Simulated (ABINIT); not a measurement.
# PbS (R3m): G0W0 with ABINIT, start to end

How does a plane-wave GW calculation on PbS (R3m) run from the first input to the gap?

Method: LDA and many-body steps on it, plane waves, in ABINIT 10.8.3.

### 1. Set-up

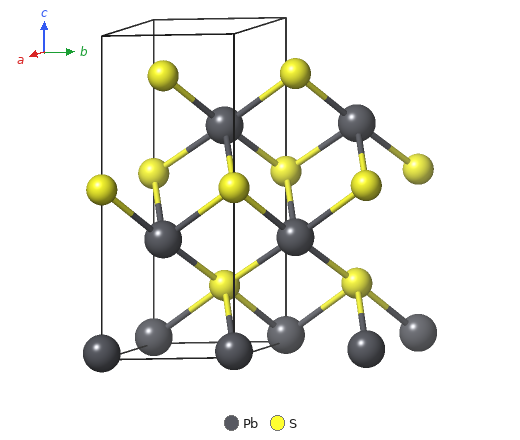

Start, viewed slightly off an axis; lead dark grey, sulfur yellow. 1×2×1 cells are drawn. This picture shows the conventional cell, with its axes. Bonds to atoms that aren't drawn are left out. Some periodic images of atoms are drawn too.

The cell and positions are those that the Materials Project relaxed with its own functionals (PBE, PBE+U or r2SCAN), kept fixed. This is not the form that PbS usually takes at ambient conditions. Spin-orbit coupling is left out unless a step names it.

### 2. Ground state

This step: ABINIT 10.8.3; DFT, LDA, plane waves, norm-conserving pseudopotentials.

The ground-state density comes first.

File run.abi:

```
acell 3*1.0 Angstrom
rprim 
  2.112661705785 1.219745804520 3.451916251808
  -2.112661705785 1.219745804520 3.451916251808
  0.000000000000 -2.439491609106 3.451916251784
ntypat 2
znucl 82 16
natom 2
typat 1 2
xred 
  0.980565780000 0.980565780000 0.980565780000
  0.475035550000 0.475035550000 0.475035550000
pp_dirpath "pseudos"
pseudos "Pb.upf, S.upf"
ecut 32
ngkpt 6 6 6
nshiftk 1
shiftk 0 0 0
kptopt 1
chksymbreak 0
nband 19
occopt 1
tolvrs 1e-10
nstep 60
prtwf 0
optforces 0
optstress 0
indata_prefix "in"
outdata_prefix "out"
tmpdata_prefix "tmp"
```

Command:

```sh
$ OMP_NUM_THREADS=1 mpirun -n 4 abinit run.abi > log
```

Numbers of over 12 decimals in the logs are rounded to 6 here.

Log:

```text
.Version 10.8.3 of ABINIT. v10.8.2 released Aug 2026.

 Symmetries : space group R3 m (#160); Bravais hR (rhombohedral)
================================================================================
 Values of the parameters that define the memory need of the present run
     intxc =       0    ionmov =       0      iscf =       7    lmnmax =       6
     lnmax =       6     mgfft =      45  mpssoang =       3    mqgrid =    3001
     natom =       2  nloc_mem =       1    nspden =       1   nspinor =       1
    nsppol =       1      nsym =       6    n1xccc =    2501    ntypat =       2
    occopt =       1   xclevel =       1
-    mband =          19        mffmem =           1         mkmem =           8
       mpw =        3136          nfft =       91125          nkpt =          32
================================================================================
  Rough estimation (10% accuracy) of disk space for files :
================================================================================

--------------------------------------------------------------------------------
------------- Echo of variables that govern the present computation ------------
--------------------------------------------------------------------------------
 -outvars: echo values of preprocessed input variables --------
            acell      1.8897261259E+00  1.8897261259E+00  1.8897261259E+00 Bohr

      chksymbreak           0
             ecut      3.20000000E+01 Hartree
-          fftalg         312

              ixc       -1012
              kpt      0.00000000E+00  0.00000000E+00  0.00000000E+00
                       1.66666667E-01  0.00000000E+00  0.00000000E+00
                       3.33333333E-01  0.00000000E+00  0.00000000E+00
                       5.00000000E-01  0.00000000E+00  0.00000000E+00
                       1.66666667E-01  1.66666667E-01  0.00000000E+00
                       3.33333333E-01  1.66666667E-01  0.00000000E+00
                       5.00000000E-01  1.66666667E-01  0.00000000E+00
                      -3.33333333E-01  1.66666667E-01  0.00000000E+00
                      -1.66666667E-01  1.66666667E-01  0.00000000E+00
   [... 21 further rows ...]
                      -3.33333333E-01  5.00000000E-01  3.33333333E-01
                       5.00000000E-01  5.00000000E-01  5.00000000E-01
         kptrlatt        6    0    0      0    6    0      0    0    6
          kptrlen      4.79082242E+01
P           mkmem           8
            natom           2
            nband          19
            ngfft          45      45      45
             nkpt          32
            nstep          60
             nsym           6
           ntypat           2
              occ      2.000000  2.000000  2.000000  2.000000  2.000000  2.000000
                       2.000000  2.000000  2.000000  2.000000  2.000000  2.000000
                       2.000000  2.000000  0.000000  0.000000  0.000000  0.000000
                       0.000000
        optforces           0
        optstress           0
            prtwf           0
            rprim      2.1126617058E+00  1.2197458045E+00  3.4519162518E+00
[...]
spgroup         160

           tolvrs      1.00000000E-10

             xred      9.8056578000E-01  9.8056578000E-01  9.8056578000E-01
[...]
znucl       82.00000   16.00000

================================================================================

 chkinp: Checking input parameters for consistency.

================================================================================
== DATASET  1 ==================================================================
-   mpi_nproc: 4, omp_nthreads: 1 (-1 if OMP is not activated)

--- !DatasetInfo
iteration_state: {dtset: 1, }
dimensions: {natom: 2, nkpt: 32, mband: 19, nsppol: 1, nspinor: 1, nspden: 1, mpw: 3136, }
cutoff_energies: {ecut:  32.0, pawecutdg:  -1.0, }
electrons: {nelect:   2.80000000E+01, charge:   0.00000000E+00, occopt:   1.00000000E+00, tsmear:   1.00000000E-02, }

 Real(R)+Recip(G) space primitive vectors, cartesian coordinates (Bohr,Bohr^-1):
 R(1)=  3.9923520  2.3049855  6.5231763  G(1)=  0.1252395  0.0723070  0.0510999
 R(2)= -3.9923520  2.3049855  6.5231763  G(2)= -0.1252395  0.0723070  0.0510999
 R(3)=  0.0000000 -4.6099710  6.5231763  G(3)=  0.0000000 -0.1446141  0.0510999
 Unit cell volume ucvol=  3.6016988E+02 bohr^3
 Angles (23,13,12)=  5.99750259E+01  5.99750259E+01  5.99750259E+01 degrees

 getcut: wavevector=  0.0000  0.0000  0.0000  ngfft=  45  45  45
         ecut(hartree)=     32.000   => boxcut(ratio)=   2.16317

--- Pseudopotential description ------------------------------------------------
- Pb Generated using ONCVPSP code by D. R. Hamann
- 82.00000  22.00000  180309                  znucl, zion, pspdat
12 -1012 2 -1 1638                            pspcod,pspxc,lmax,lloc,mmax
     nproj     2     2     2
  pspatm : epsatm=   27.30978712
         --- l  ekb(1:nproj) -->
[...]
pspatm: atomic psp has been read  and splines computed

- S Generated using ONCVPSP code by D. R. Hamann
- 16.00000   6.00000  180309                  znucl, zion, pspdat
12 -1012 2 -1 1132                            pspcod,pspxc,lmax,lloc,mmax
     nproj     2     2     2
  pspatm : epsatm=    8.64647033
         --- l  ekb(1:nproj) -->
[...]
pspatm: atomic psp has been read  and splines computed

   1.00677521E+03                                ecore*ucvol(ha*bohr**3)
--------------------------------------------------------------------------------

_setup2: Arith. and geom. avg. npw (full set) are    3112.681    3112.658

================================================================================

--- !BeginCycle
iteration_state: {dtset: 1, }
solver: {iscf: 7, nstep: 60, nline: 4, wfoptalg: 0, }
tolerances: {tolvrs: 1.00E-10, }

     iter   Etot(hartree)      deltaE(h)  residm     vres2
 ETOT  1  -220.66236600261    -2.207E+02 1.067E-01 2.529E+02
 ETOT  2  -220.79484325081    -1.325E-01 1.755E-02 7.914E+01
 ETOT  3  -220.80636589339    -1.152E-02 4.765E-03 5.572E-01
 ETOT  4  -220.80639863197    -3.274E-05 3.176E-03 1.220E-01
 ETOT  5  -220.80642097831    -2.235E-05 1.605E-03 2.351E-03
 ETOT  6  -220.80642150466    -5.264E-07 9.001E-04 8.564E-05
 ETOT  7  -220.80642151456    -9.905E-09 4.759E-04 1.096E-05
 ETOT  8  -220.80642151640    -1.840E-09 2.284E-04 1.542E-07
 ETOT  9  -220.80642151642    -1.930E-11 1.101E-04 1.350E-08
 ETOT 10  -220.80642151642    -2.842E-13 1.205E-04 9.614E-11

 At SCF step   10       vres2   =  9.61E-11 < tolvrs=  1.00E-10 =>converged.

--- !ResultsGS
iteration_state: {dtset: 1, }
comment   : Summary of ground state results
lattice_vectors:
- [  3.9923520,   2.3049855,   6.5231763, ]
- [ -3.9923520,   2.3049855,   6.5231763, ]
- [  0.0000000,  -4.6099710,   6.5231763, ]
lattice_lengths: [   7.98772,    7.98772,    7.98772, ]
lattice_angles: [ 59.975,  59.975,  59.975, ] # degrees, (23, 13, 12)
lattice_volume:   3.6016988E+02
convergence: {deltae: -2.842E-13, res2:  9.614E-11, residm:  1.205E-04, diffor:  0.000E+00, }
etotal    :  -2.20806422E+02
entropy   :   0.00000000E+00
fermie    :   2.36618402E-01
cartesian_stress_tensor: null
pressure_GPa: null
xred      :
- [  9.8057E-01,   9.8057E-01,   9.8057E-01, Pb]
- [  4.7504E-01,   4.7504E-01,   4.7504E-01,  S]
cartesian_forces: null
force_length_stats: {min: null, max: null, mean: null, }

 Integrated electronic density in atomic spheres:
 ------------------------------------------------
 Atom  Sphere_radius  Integrated_density
    1        2.00000         17.99269591
    2        2.00000          3.83133527
================================================================================

 ----iterations are completed or convergence reached----

 Mean square residual over all n,k,spin=   65.282E-08; max=  12.055E-05
 reduced coordinates (array xred) for    2 atoms
       0.980565780000      0.980565780000      0.980565780000
       0.475035550000      0.475035550000      0.475035550000
 rms dE/dt=  0.0000E+00; max dE/dt=  0.0000E+00; dE/dt below (all hartree)
    1       0.000000000000      0.000000000000      0.000000000000
    2       0.000000000000      0.000000000000      0.000000000000

 cartesian coordinates (angstrom) at end:
    1     -0.000000    -6.472e-11    10.154493
    2      0.000000    -3.135e-11     4.919349
 length scales=  1.889726125908  1.889726125908  1.889726125908 bohr
              =  1.000000000000  1.000000000000  1.000000000000 angstroms
 prteigrs : about to open file out_EIG
 Fermi (or HOMO) energy (hartree) =   0.23662   Average Vxc (hartree)=  -0.37679
 Eigenvalues (hartree) for nkpt=  32  k points:
 kpt#   1, nband= 19, wtk=  0.00463, kpt=  0.0000  0.0000  0.0000 (reduced coord)
  -4.89718   -2.74943   -2.74943   -2.74943   -0.37509   -0.37509   -0.37509   -0.37478
  -0.37478   -0.25324    0.01172    0.16330    0.16330    0.16343    0.42096    0.42185
   0.42185    0.48477    0.48512
 prteigrs : prtvol=0 or 1, do not print more k-points.

--- !EnergyTerms
iteration_state     : {dtset: 1, }
comment             : Components of total free energy in Hartree
kinetic             :  6.26708288827933E+01
hartree             :  6.52524641291294E+01
xc                  : -3.68373935874493E+01
Ewald energy        : -1.18273651602398E+02
psp_core            :  2.79527870815914E+00
local_psp           : -2.11416245464471E+02
non_local_psp       :  1.50022974178127E+01
total_energy        : -2.20806421516423E+02
total_energy_eV     : -6.00844882147628E+03
band_energy         : -2.96790941667836E+01

== END DATASET(S) ==============================================================
================================================================================

 -outvars: echo values of variables after computation  --------
           etotal     -2.2080642152E+02
            nband          19
             nkpt          32
          spgroup         160
 [... the other variables as echoed above ...]

 Calculation completed.
```

It took 23 s on 4 MPI ranks of Arm Neoverse V1, shared host; peak memory 0.33 GiB.

Numbers from this step:

| Property | Result |
| --- | --- |
| total energy | -6008.4488 eV |
| gap | 0.3282 eV |
| k of the valence top | 0.5, 0, 0 |
| k of the conduction bottom | 0.5, 0, 0 |
| least direct gap | 0.3282 eV |

The gap is direct, at (0.500, 0.000, 0.000).

(Part 1 of 3 ends here.)

[Paths, hosts, dates, memory and timing lines, banners, echoed tables and standing remarks are left out of the program output.]

[Logs are printed without paths, hosts, clocks, repeated set-up lines and the standing remarks that a program may print on its own settings, such as how far it seeks lower states.]

[Runs of the session that timed out or met a known fault of the program may be left out.]

[Hosts, paths, dates, database ids (printed as entryN), source tags and the programs' standing remarks are cut or masked in the printed files.]

[G0W0 gaps are taken among the corrected bands and points alone; a level outside them can change the order at an edge.]

[Where the unnamed code stands beside ABINIT at settings called matched, ABINIT's density can come from a denser mesh and the files from another edition; pairs whose starting gaps differed by over 0.03 eV were left out, so agreement reads better than it is.]
